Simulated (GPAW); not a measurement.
# XANES of ZrO₂ at the O K edge

ZrO₂ in the cubic space group Fm3̄m; a = 5.070 Å. The absorbing O atom has four Zr at 2.20 Å and six O at 2.53 Å as nearest neighbours. GPAW gave the spectrum, with PBE and dipole transitions into the empty bands. One of the 18 atoms of the repeated cell carries a full core hole. Each line is drawn as a Gaussian of 0.9 eV full width that widens to 3.5 eV at 25 eV.

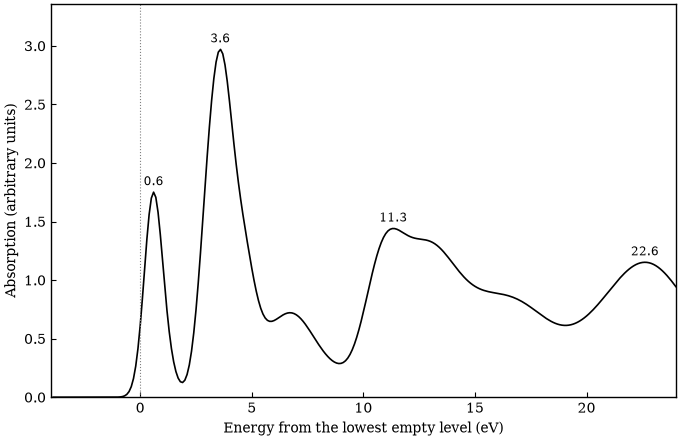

The dipole rule lets the 1s electron go into empty p states of the O atom alone. The curve peaks 3.6 eV above the lowest empty level; further maxima stand at 0.6 eV, 6.7 eV, 11.3 eV and 22.6 eV (59 %, 24 %, 49 % and 39 % of its height). It climbs through half its greatest height at 0.4 eV. The holes repeat every 6.2 Å, close enough that they may still act on each other. Pure ZrO₂ takes this form only at high temperature.

Unless a measurement is named, the values are calculated.

Wall times of the underlying runs (GPAW, PBE, ZrO2, cutoff 500 eV), all on 4 MPI ranks of Intel Xeon Platinum 8559C (Emerald Rapids), shared host:

| run | atoms | k-mesh | spectrum's k-mesh | empty bands | core hole | wall time |
| --- | --- | --- | --- | --- | --- | --- |
| SCF | 3 | 8×8×8 | – | – | – | 5.6 s |
| core-level spectrum | 18 | 3×4×4 | 4×5×5 | 149 | FCH | 4 min |
